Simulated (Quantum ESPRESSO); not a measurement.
# The (110) face of bcc Rb (4-atom slab): surface electronic structure, part 4 of 9

How far below the vacuum do the levels of the (110) face of bcc Rb (4-atom slab) lie, and where along the normal do they sit?

Quantum ESPRESSO 7.5; DFT, PBEsol, plane waves, ultrasoft GBRV pseudopotentials, scalar-relativistic (the session's first sound run).

So far. Step 2 (The crystal that the slab is cut from: self-consistent …): The run ends at a pressure of -0.05 GPa. Step 4 (Projected DOS and spectra): At the Fermi level the DOS is 1.04 states/eV a cell, and on the broadened curves Rb 5s holds 48 % of the total there.

## Step 5: Relaxing the atoms

System of this step: Rb. The cell holds 4 atoms: 4 Rb. Its edges and angles: a = 4.854 Å, b = 7.927 Å, c = 27.890 Å, α = 90.0°, β = 90.0°, γ = 144.7°. It derives from Rb. How the cell was made: stoichiometric; both faces alike. Regions: L1, 1 atom (1 Rb); L2, 1 atom (1 Rb); L3, 1 atom (1 Rb); rest, 1 atom (1 Rb). Vacuum lies along c.

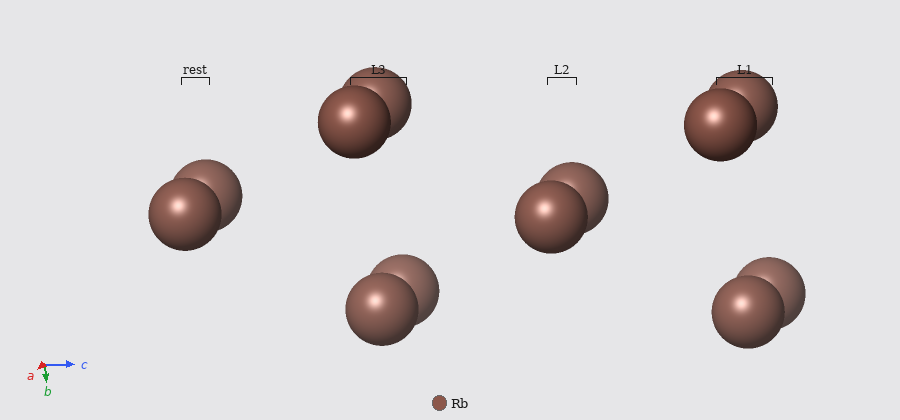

The cell of this step (rubidium brown). Some periodic images of atoms are drawn too.

The cut or typed positions aren't at rest, and spectra shift with geometry, so the relaxation comes first. 2 atoms are held to stand for the bulk.

The input, relax.in:

```
&control
  calculation = 'relax'
  prefix = 'pes'
  outdir = './tmp'
  pseudo_dir = './pp'
  tprnfor = .true.
  nstep = 45
  forc_conv_thr = 0.00117
/
&system
  ibrav = 0
  nat = 4
  ntyp = 1
  ecutwfc = 40.0
  ecutrho = 200.0
  occupations = 'smearing'
  nbnd = 26
  smearing = 'fd'
  degauss = 0.00367
/
&electrons
  conv_thr = 4e-09
  mixing_beta = 0.3
  electron_maxstep = 120
  mixing_mode = 'local-TF'
/
&ions
/
ATOMIC_SPECIES
Rb 85.4678 rb_pbesol_v1.uspp.F.UPF
CELL_PARAMETERS angstrom
 4.854072388 0.000000000 0.000000000
 -6.472096518 4.576463336 0.000000000
 0.000000000 0.000000000 27.890000526
ATOMIC_POSITIONS crystal
Rb 0.000000000 0.000000000 0.713158844
Rb 0.000000000 0.500000000 0.571052948 0 0 0
Rb 0.000000000 0.000000000 0.428947052 0 0 0
Rb 0.000000000 0.500000000 0.286841156
K_POINTS automatic
10 10 1 0 0 0
```

Run with:

```console
> OMP_NUM_THREADS=1 mpirun -n 8 pw.x -nk 8 -in relax.in > relax.out
```

What it wrote:

```text
[banner, memory and clock lines left out]
Program PWSCF v.7.5 starts

          URL

     Message from routine setup:
     using ibrav=0 with symmetry is DISCOURAGED, use correct ibrav instead

     G-vector sticks info

     bravais-lattice index     =            0
     lattice parameter (alat)  =       9.1729  a.u.
     unit-cell volume          =    4181.0115 (a.u.)^3
     number of atoms/cell      =            4
     number of atomic types    =            1
     number of electrons       =        36.00
     number of Kohn-Sham states=           26
     kinetic-energy cutoff     =      40.0000  Ry
     charge density cutoff     =     200.0000  Ry
     scf convergence threshold =      4.0E-09
     mixing beta               =       0.3000
     number of iterations used =            8  local-TF  mixing
     energy convergence thresh.=      1.0E-04
     force convergence thresh. =      1.2E-03
     Exchange-correlation= SLA  PW   PSX  PSC
                           (   1   4  10   8   0   0   0)
     nstep                     =           45

     celldm(1)=   9.172867  celldm(2)=   0.000000  celldm(3)=   0.000000
     celldm(4)=   0.000000  celldm(5)=   0.000000  celldm(6)=   0.000000

     crystal axes: (cart. coord. in units of alat)
               a(1) = (   1.000000   0.000000   0.000000 )
               a(2) = (  -1.333333   0.942809   0.000000 )
               a(3) = (   0.000000   0.000000   5.745691 )

     reciprocal axes: (cart. coord. in units 2 pi/alat)
               b(1) = (  1.000000  1.414214 -0.000000 )
               b(2) = (  0.000000  1.060660  0.000000 )
               b(3) = (  0.000000 -0.000000  0.174043 )

     PseudoPot. # 1 for Rb read from file:
     ./pp/rb_pbesol_v1.uspp.F.UPF
     Pseudo is Ultrasoft + core correction, Zval =  9.0
     Generated by new atomic code, or converted to UPF format
     Using radial grid of  881 points,  6 beta functions with:
                l(1) =   0
                l(2) =   0
                l(3) =   1
                l(4) =   1
                l(5) =   2
                l(6) =   2
     Q(r) pseudized with  8 coefficients,  rinner =    1.900   1.900   1.900
                                                       1.900   1.900

     atomic species   valence    mass     pseudopotential
     Rb                9.00    85.46780     Rb( 1.00)

      4 Sym. Ops., with inversion, found ( 2 have fractional translation)

   Cartesian axes

     site n.     atom                  positions (alat units)
         1        Rb     tau(   1) = (   0.0000000   0.0000000   4.0975904  )
         2        Rb     tau(   2) = (  -0.6666667   0.4714045   3.2810938  )
         3        Rb     tau(   3) = (   0.0000000   0.0000000   2.4645973  )
         4        Rb     tau(   4) = (  -0.6666667   0.4714045   1.6481007  )

     number of k points=    52  Fermi-Dirac smearing, width (Ry)=  0.0037
                       cart. coord. in units 2pi/alat
        k(    1) = (   0.0000000   0.0000000   0.0000000), wk =   0.0200000
        k(    2) = (   0.0000000   0.1060660   0.0000000), wk =   0.0400000
        k(    3) = (   0.0000000   0.2121320   0.0000000), wk =   0.0400000
        k(    4) = (   0.0000000   0.3181981   0.0000000), wk =   0.0400000
        k(    5) = (   0.0000000   0.4242641   0.0000000), wk =   0.0400000
        k(    6) = (   0.0000000  -0.5303301   0.0000000), wk =   0.0200000
        k(    7) = (   0.1000000   0.1414214   0.0000000), wk =   0.0400000
        k(    8) = (   0.1000000   0.2474874   0.0000000), wk =   0.0400000
        k(    9) = (   0.1000000   0.3535534   0.0000000), wk =   0.0400000
        k(   10) = (   0.1000000   0.4596194   0.0000000), wk =   0.0400000
        k(   11) = (   0.1000000   0.5656854   0.0000000), wk =   0.0400000
        k(   12) = (   0.1000000  -0.3889087   0.0000000), wk =   0.0400000
        k(   13) = (   0.1000000  -0.2828427   0.0000000), wk =   0.0400000
        k(   14) = (   0.1000000  -0.1767767   0.0000000), wk =   0.0400000
        k(   15) = (   0.1000000  -0.0707107   0.0000000), wk =   0.0400000
        k(   16) = (   0.1000000   0.0353553   0.0000000), wk =   0.0400000
[...]
k(   45) = (   0.4000000   0.3535534   0.0000000), wk =   0.0400000
        k(   46) = (   0.4000000   0.4596194   0.0000000), wk =   0.0400000
        k(   47) = (  -0.5000000  -0.7071068   0.0000000), wk =   0.0200000
        k(   48) = (  -0.5000000  -0.6010408   0.0000000), wk =   0.0400000
        k(   49) = (  -0.5000000  -0.4949747   0.0000000), wk =   0.0400000
        k(   50) = (  -0.5000000  -0.3889087   0.0000000), wk =   0.0400000
        k(   51) = (  -0.5000000  -0.2828427   0.0000000), wk =   0.0400000
        k(   52) = (  -0.5000000  -1.2374369   0.0000000), wk =   0.0200000

     Dense  grid:   199847 G-vectors     FFT dimensions: (  45,  72, 240)

     Smooth grid:   143007 G-vectors     FFT dimensions: (  40,  64, 216)

     Initial potential from superposition of free atoms

     starting charge      33.9770, renormalised to      36.0000

     negative rho (up, down):  2.898E-01 0.000E+00
     Starting wfcs are   40 randomized atomic wfcs

     per-process dynamical memory:   199.9 Mb

     Self-consistent Calculation

     iteration #  1     ecut=    40.00 Ry     beta= 0.30
     Davidson diagonalization with overlap
     ethr =  1.00E-02,  avg # of iterations =  4.2

     negative rho (up, down):  2.782E-01 0.000E+00

     total energy              =    -212.66480908 Ry
     estimated scf accuracy    <       0.58826044 Ry

     iteration #  2     ecut=    40.00 Ry     beta= 0.30
     Davidson diagonalization with overlap
     ethr =  1.63E-03,  avg # of iterations =  1.3

     negative rho (up, down):  2.341E-01 0.000E+00

     total energy              =    -212.33467961 Ry
     estimated scf accuracy    <       0.44427190 Ry

     iteration #  3     ecut=    40.00 Ry     beta= 0.30
     Davidson diagonalization with overlap
     ethr =  1.23E-03,  avg # of iterations =  2.1

     negative rho (up, down):  2.425E-01 0.000E+00

     total energy              =    -212.48113197 Ry
     estimated scf accuracy    <       0.09605779 Ry

     iteration #  4     ecut=    40.00 Ry     beta= 0.30
     Davidson diagonalization with overlap
     ethr =  2.67E-04,  avg # of iterations =  4.2

     negative rho (up, down):  2.848E-01 0.000E+00

     total energy              =    -212.45786108 Ry
     estimated scf accuracy    <       0.06016154 Ry

     iteration #  5     ecut=    40.00 Ry     beta= 0.30
     Davidson diagonalization with overlap
[...]
Davidson diagonalization with overlap
     ethr =  3.36E-10,  avg # of iterations =  3.1

     negative rho (up, down):  2.731E-01 0.000E+00

     total energy              =    -212.46471335 Ry
     estimated scf accuracy    <          7.8E-09 Ry

     iteration # 17     ecut=    40.00 Ry     beta= 0.30
     Davidson diagonalization with overlap
     ethr =  2.18E-11,  avg # of iterations =  3.3

     negative rho (up, down):  2.731E-01 0.000E+00

     End of self-consistent calculation

          k = 0.0000 0.0000 0.0000 ( 17831 PWs)   bands (ev):

   -28.7822 -28.7822 -28.5791 -28.5766 -12.8951 -12.8944 -12.8286 -12.8286
   -12.8176 -12.8176 -12.6967 -12.6497 -12.6433 -12.6318 -12.6227 -12.6227
    -1.6474  -1.3015  -0.7329  -0.0401   0.9634   1.3628   1.9391   2.6485
     2.7038   2.8968

          k = 0.0000 0.1061 0.0000 ( 17861 PWs)   bands (ev):

   -28.7819 -28.7819 -28.5788 -28.5764 -12.8940 -12.8934 -12.8335 -12.8334
   -12.8207 -12.8207 -12.6953 -12.6559 -12.6411 -12.6363 -12.6265 -12.6257
    -1.5569  -1.2134  -0.6469   0.0456   1.0052   1.4235   1.9880   2.6919
     2.7149   2.7837

          k = 0.0000 0.2121 0.0000 ( 17868 PWs)   bands (ev):

   -28.7813 -28.7813 -28.5780 -28.5760 -12.8912 -12.8910 -12.8514 -12.8512
   -12.8234 -12.8234 -12.6926 -12.6709 -12.6525 -12.6415 -12.6317 -12.6279
    -1.2922  -0.9564  -0.3978   0.2918   1.1281   1.5941   2.1132   2.3571
     2.5285   2.7420

          k = 0.0000 0.3182 0.0000 ( 17853 PWs)   bands (ev):

   -28.7806 -28.7806 -28.5770 -28.5755 -12.8881 -12.8879 -12.8752 -12.8751
   -12.8248 -12.8246 -12.6957 -12.6913 -12.6666 -12.6468 -12.6319 -12.6291
    -0.8720  -0.5523  -0.0128   0.6650   1.3274   1.6381   1.8789   1.9861
     2.2774   2.4389

          k = 0.0000 0.4243 0.0000 ( 17883 PWs)   bands (ev):

   -28.7799 -28.7799 -28.5760 -28.5752 -12.8946 -12.8945 -12.8856 -12.8854
   -12.8255 -12.8254 -12.7085 -12.7085 -12.6657 -12.6530 -12.6312 -12.6299
    -0.3252  -0.0379   0.4489   0.9460   1.1988   1.2989   1.6045   1.6958
     2.2355   2.2598

          k = 0.0000-0.5303 0.0000 ( 17904 PWs)   bands (ev):

   -28.7797 -28.7797 -28.5754 -28.5754 -12.9019 -12.9019 -12.8846 -12.8846
[...]
2.0561   2.0561

          k = 0.1000 0.1414 0.0000 ( 17839 PWs)   bands (ev):

[...]
2.7468   2.7557

          k = 0.1000 0.2475 0.0000 ( 17831 PWs)   bands (ev):

[...]
2.3234   2.8851

          k = 0.1000 0.3536 0.0000 ( 17845 PWs)   bands (ev):

[...]
2.1272   2.4254

          k = 0.1000 0.4596 0.0000 ( 17847 PWs)   bands (ev):

[...]
2.1651   2.2267

          k = 0.1000 0.5657 0.0000 ( 17839 PWs)   bands (ev):

[...]
2.0240   2.2027

          k = 0.1000-0.3889 0.0000 ( 17856 PWs)   bands (ev):

[...]
2.2820   2.3887

          k = 0.1000-0.2828 0.0000 ( 17860 PWs)   bands (ev):

[...]
2.4808   2.5146

          k = 0.1000-0.1768 0.0000 ( 17883 PWs)   bands (ev):

[...]
2.7407   2.8615

          k = 0.1000-0.0707 0.0000 ( 17883 PWs)   bands (ev):

[...]
2.7551   2.9600

          k = 0.1000 0.0354 0.0000 ( 17861 PWs)   bands (ev):

[...]
k = 0.2000 0.2828 0.0000 ( 17821 PWs)   bands (ev):

[...]
k = 0.2000 0.3889 0.0000 ( 17837 PWs)   bands (ev):

[...]
k = 0.2000 0.4950 0.0000 ( 17867 PWs)   bands (ev):

[...]
k = 0.2000 0.6010 0.0000 ( 17865 PWs)   bands (ev):

[...]
k = 0.2000 0.7071 0.0000 ( 17851 PWs)   bands (ev):

[...]
k = 0.2000-0.2475 0.0000 ( 17862 PWs)   bands (ev):

[...]
k = 0.2000-0.1414 0.0000 ( 17867 PWs)   bands (ev):

[...]
k = 0.2000-0.0354 0.0000 ( 17883 PWs)   bands (ev):

[...]
k = 0.3000-0.1061 0.0000 ( 17862 PWs)   bands (ev):

[...]
k = 0.4000 0.7778 0.0000 ( 17867 PWs)   bands (ev):

[...]
k = 0.4000 0.8839 0.0000 ( 17879 PWs)   bands (ev):

[...]
k = 0.4000 0.9899 0.0000 ( 17851 PWs)   bands (ev):

[...]
k = 0.4000 0.0354 0.0000 ( 17856 PWs)   bands (ev):

[...]
k = 0.4000 0.1414 0.0000 ( 17883 PWs)   bands (ev):

[...]
k = 0.4000 0.2475 0.0000 ( 17847 PWs)   bands (ev):

[...]
k = 0.4000 0.3536 0.0000 ( 17867 PWs)   bands (ev):

[...]
2.1306   2.1688

          k = 0.4000 0.4596 0.0000 ( 17859 PWs)   bands (ev):

[...]
2.0610   2.1084

          k =-0.5000-0.7071 0.0000 ( 17886 PWs)   bands (ev):

[...]
2.0173   2.8551

          k =-0.5000-0.6010 0.0000 ( 17861 PWs)   bands (ev):

[...]
2.0008   2.5881

          k =-0.5000-0.4950 0.0000 ( 17868 PWs)   bands (ev):

[...]
1.8794   2.3602

          k =-0.5000-0.3889 0.0000 ( 17865 PWs)   bands (ev):

[...]
-12.8469 -12.8467 -12.7100 -12.7088 -12.6727 -12.6605 -12.6482 -12.6419
     0.1491   0.4253   0.8850   0.9738   1.2390   1.4880   1.6597   1.7907
     2.0438   2.3859

          k =-0.5000-0.2828 0.0000 ( 17839 PWs)   bands (ev):

   -28.7795 -28.7795 -28.5755 -28.5749 -12.9006 -12.9005 -12.8841 -12.8839
   -12.8319 -12.8318 -12.7133 -12.7133 -12.6654 -12.6555 -12.6360 -12.6356
     0.1619   0.4051   0.5996   0.7042   1.0955   1.3428   1.5556   1.7594
     2.0240   2.2027

          k =-0.5000-1.2374 0.0000 ( 17904 PWs)   bands (ev):

   -28.7797 -28.7797 -28.5754 -28.5754 -12.9019 -12.9019 -12.8846 -12.8846
   -12.8258 -12.8258 -12.7150 -12.7150 -12.6596 -12.6596 -12.6306 -12.6306
     0.3048   0.3048   0.5143   0.5143   1.1635   1.1635   1.6455   1.6455
     2.0561   2.0561

     the Fermi energy is     0.2532 ev

!    total energy              =    -212.46471344 Ry
     estimated scf accuracy    <          7.4E-10 Ry
     smearing contrib. (-TS)   =      -0.00236064 Ry
     internal energy E=F+TS    =    -212.46235280 Ry

     The total energy is F=E-TS. E is the sum of the following terms:
     one-electron contribution =    -464.35165829 Ry
     hartree contribution      =     232.74284205 Ry
     xc contribution           =     -51.54319835 Ry
     ewald contribution        =      70.68966178 Ry

     convergence has been achieved in  17 iterations

     negative rho (up, down):  2.731E-01 0.000E+00

     Forces acting on atoms (cartesian axes, Ry/au):

     atom    1 type  1   force =     0.00000000    0.00000000   -0.00050514
     atom    2 type  1   force =     0.00000000    0.00000000    0.00025932
     atom    3 type  1   force =     0.00000000    0.00000000   -0.00025932
     atom    4 type  1   force =     0.00000000    0.00000000    0.00050514

     Total force =     0.000714     Total SCF correction =     0.000008

     BFGS Geometry Optimization
     Energy error            =      5.1E-07 Ry
     Gradient error          =      5.1E-04 Ry/Bohr

     bfgs converged in   1 scf cycles and   0 bfgs steps
     (criteria: energy <  1.0E-04 Ry, force <  1.2E-03 Ry/Bohr)

     End of BFGS Geometry Optimization

     Final energy             =    -212.4647134400 Ry
Begin final coordinates

ATOMIC_POSITIONS (crystal)
Rb               0.0000000000        0.0000000000        0.7131588440
Rb               0.0000000000        0.5000000000        0.5710529480    0   0   0
Rb               0.0000000000        0.0000000000        0.4289470520    0   0   0
Rb               0.0000000000        0.5000000000        0.2868411560
End final coordinates

     XML data file, charge density, pseudopotentials, collected wavefunctions

                                        0.00s GPU  (     625 calls)
```

Run time: 5.3 min. Hardware: 8 MPI ranks of Arm Neoverse N1, shared host.

Hardly anything moved in the relaxation; the energy changed by under 0.2 meV an atom.

Numbers from this step:

| Quantity | Value |
| --- | --- |
| free energy | -2890.7297 eV |
| Fermi energy | 0.2532 eV |

(Continued in part 5 of 9.)

[Logs are printed without paths, hosts, clocks, repeated set-up lines and the standing remarks that a program may print on its own settings, such as how far it seeks lower states.]

[Hosts, paths, dates, database ids (printed as entryN), source tags and the programs' standing remarks are cut or masked in the printed files.]

[Maps of the electrostatic potential energy from the unnamed code leave out the sawtooth potential of an applied field or a dipole correction, so their vacuum need not be flat; work functions include it.]
